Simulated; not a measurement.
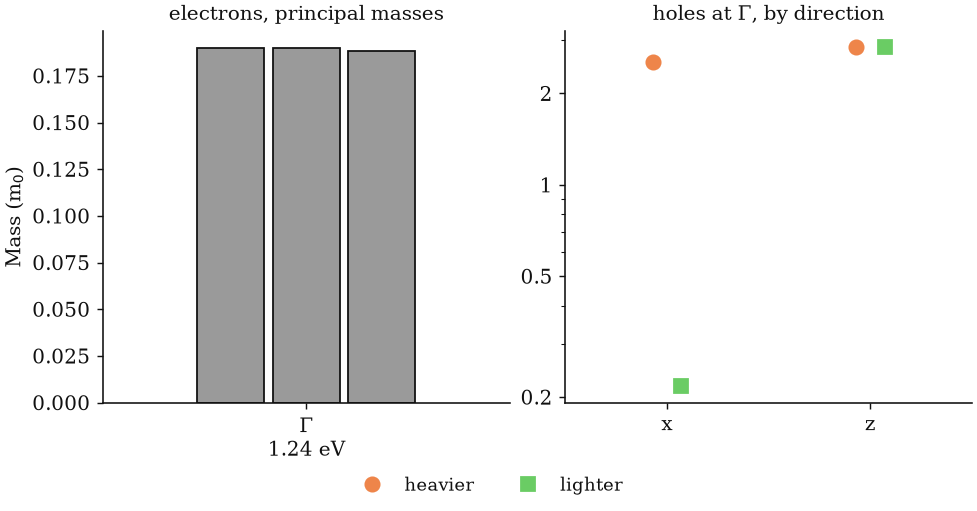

Effective masses at the band extrema of wurtzite ZnO, space group P6_3mc (No. 186), 4 atoms in the cell, in a cell relaxed beforehand (a = 3.235 Å, c = 5.211 Å (hexagonal axes)), in units of the free-electron mass, from finite differences of the levels. Left, the three principal masses of each conduction valley, with its energy above the valence top; right, the masses of the bands that meet at the valence top.

r2SCAN, built-in PAW set, no spin polarisation, no spin-orbit coupling, 8×8×4 k mesh, 500 eV cutoff, fixed occupations.

**What are the masses of the lowest valley?**

It lies at Γ, 1.24 eV above the valence top, and is isotropic within 3 % with m* = 0.189.

**How do the hole masses depend on direction?**

Along x (in the plane) 2.54 and 0.218; along z (along c) 2.83 and 2.83.

Not shown: a further valence band at Γ, 0.096 eV under the top.

The PAW data sets were made with another functional. LDA, GGA and most meta-GGA functionals understate gaps. Without spin-orbit coupling the bands that meet at the top aren't the heavy and light holes of experiment. An understated gap makes light masses too light.

Time and hardware: the run behind this (4 atoms in its input) needed 8.6 s of wall time on one thread of Intel Xeon Platinum 8375C (Ice Lake), with a peak memory of 0.46 GiB. Command: `dft run input.yaml --threads 1 --pin off --max-ram 3072MiB --backend cpu --events-out ev --progress --plain --runs-dir out`. The host was shared, so the time is rough. The program was a development build.
